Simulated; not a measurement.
# Relaxation around Tl on the B site in BP

Tl on the B site in BP, a crystal with space group F4̄3m: neutral, in a supercell of 54 atoms. The atoms were relaxed with r²SCAN.

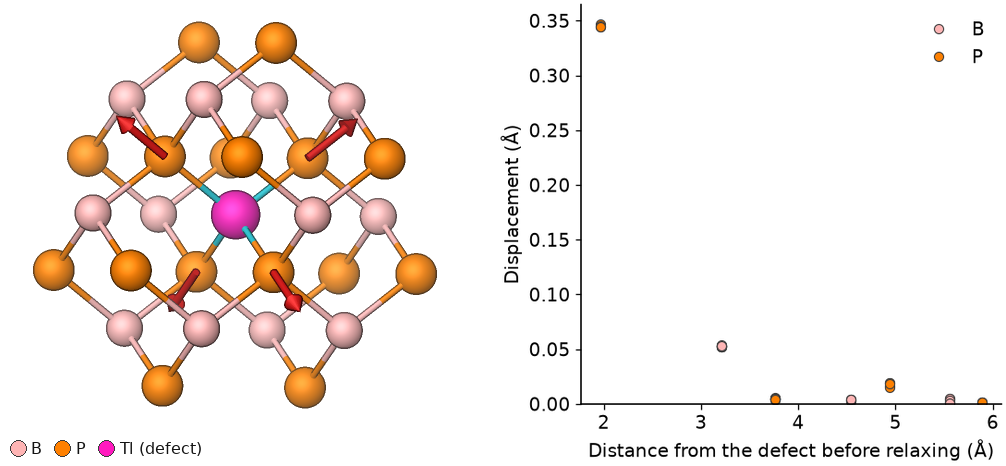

Left: the surroundings of the defect before relaxing, with arrows 4 times as long as the displacements. Right: how far each other atom moves.

The nearest neighbours of the Tl atom are four P. Their distance from it grows from 1.96 to 2.31 Å on average. The largest displacement of another atom is 0.35 Å; beyond 4.8 Å, half the shortest distance between a defect and its periodic image, no atom moves by more than 0.02 Å.

The run (relaxation of atoms, r2SCAN, TlB26P27, 54 atoms, k-mesh 2×2×2, cutoff 500 eV) took 4 min on 4 threads of Arm Neoverse N1, shared host.
